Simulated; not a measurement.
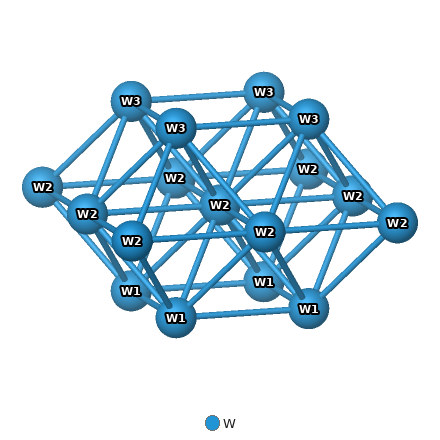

The system is F on a W(100) slab cut from the Fm-3m phase, its upper half relaxed before the scan (3 atoms of substrate and one adsorbate in a 1 × 1 cell); the picture shows it without the atoms that are moved over the map. F is moved along a line over the surface and along the normal, above a rigid substrate. Coordinates scanned: (1) position of F4 along the second surface vector, from above W3; (2) height of F4 above the plane of W3. Grid: 6 × 7 points; 25 points were computed and 12 follow by symmetry. At 5 points there is no value (left out of the scan, as a rule where atoms come close). Points are written as (first, second). All energies are given in eV relative to the lowest grid point. Energies and slopes of some neighbouring points disagree (a jump in structure or state, or too coarse a mesh). Computed with DFT PBE, scalar-relativistic, plane waves, PAW. Settings: cutoff 420 eV, k-mesh 9×9×1, gaussian smearing 0.1 eV, spin-polarised.

Range: position of F4 along the second surface vector from 0.00 to 2.38 Å; height of F4 above the plane of W3 from 1.23 to 3.95 Å.

Q: What landscape does the calculation give?

A: The lowest grid point is at (1.43 Å, 1.60 Å) [nearest 2 W at 2.14 Å]. Other grid points that lie below all their neighbours: (0.00 Å, 1.98 Å) [nearest 1 W at 1.98 Å] (0.47 eV higher). The highest grid point, (1.43 Å, 3.95 Å), lies 4.84 eV above the lowest.

| second ↓, first → | 0.00 | 0.48 | 0.95 | 1.43 | 1.90 | 2.38 |
| --- | --- | --- | --- | --- | --- | --- |
| 3.95 | 4.83 | 4.83 | 4.84 | 4.84 | 4.84 | 4.83 |
| 3.25 | 4.36 | 4.38 | 4.42 | 4.44 | 4.42 | 4.38 |
| 2.75 | 3.48 | 3.55 | 3.67 | 3.73 | 3.67 | 3.55 |
| 2.35 | 2.00 | 2.15 | 2.41 | 2.52 | 2.41 | 2.15 |
| 1.98 | 0.47 | 0.63 | 0.91 | 1.04 | 0.91 | 0.63 |
| 1.60 | 2.02 | 1.29 | 0.30 | 0.00 | 0.30 | 1.29 |
| 1.23 | – | – | – | 0.97 | – | – |

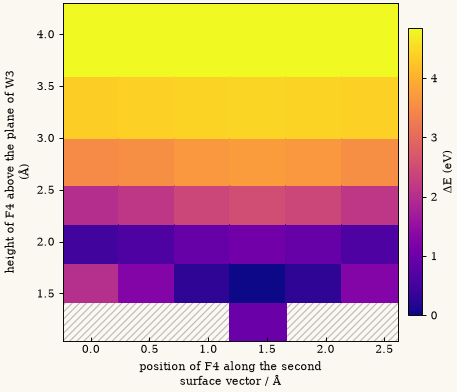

The picture shows one coloured cell a grid point, hatched blanks where no value was computed.

Each point was launched as `dft run input.yaml --threads 1 --pin off --max-ram 3072MiB --backend cpu --events-out ev --progress --plain --runs-dir out`. The whole map (25 points run) took 34 min on 1 thread of Arm Neoverse V1, with other jobs on the host.

PAW datasets: the set soft_1.
